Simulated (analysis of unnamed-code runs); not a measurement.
# Image-charge correction for V_Cl in RbCl, charge −1

A Cl vacancy in RbCl (Fm3̄m), in a supercell of 72 atoms by PBEsol in SIESTA. The plot shows how the electrostatic potential at each atom differs from that in the perfect host once the defect carries the charge −1, beside the potential of a point charge in the host's dielectric, repeated with the cell.

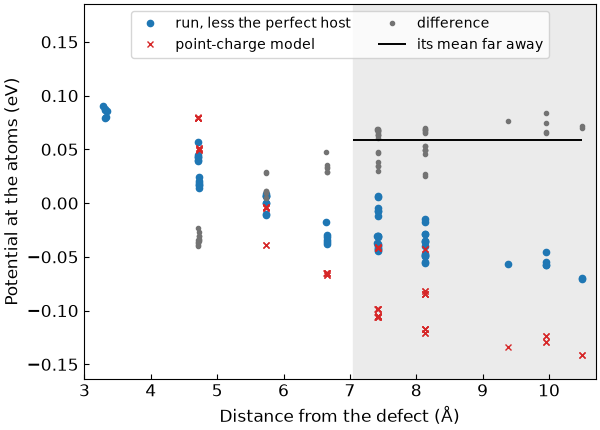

Near the defect the model needn't fit, since the charge is spread out and the atoms there have moved; far away the two should differ by a constant alone. The shaded range begins at 7.0 Å, the radius of the largest sphere that fits into the cell around the defect. Over the 39 atoms there the difference averages 0.059 eV, with a spread of 0.014 eV. The correction to the formation energy is the model's energy plus the charge times that shift: 0.275 + (−1) × (0.059) = 0.216 eV. The marks of six atoms near the defect lie partly outside the plot.

Unless a measurement is named, the values are calculated.

Measured cost of this study's runs, whether or not they are used above, all on 1 thread of Arm Neoverse V1, shared host:

| program | run | level | formula | atoms | charge | k-mesh | cutoff | basis | runs | wall time |
| --- | --- | --- | --- | --- | --- | --- | --- | --- | --- | --- |
| Quantum ESPRESSO's pw.x | SCF | PBEsol | RbCl | 2 | 0 | 8×8×8 | 789.1 eV | – | 1 | 54 s |
| Quantum ESPRESSO's pw.x and pp.x | SCF and post-processing | PBEsol | Rb36Cl35 | 71 | +1 | – | 789.1 eV | – | 1 | 57 min |
| Quantum ESPRESSO's pw.x and pp.x | SCF and post-processing | PBEsol | RbCl | 72 | 0 | – | 789.1 eV | – | 1 | 62 min |
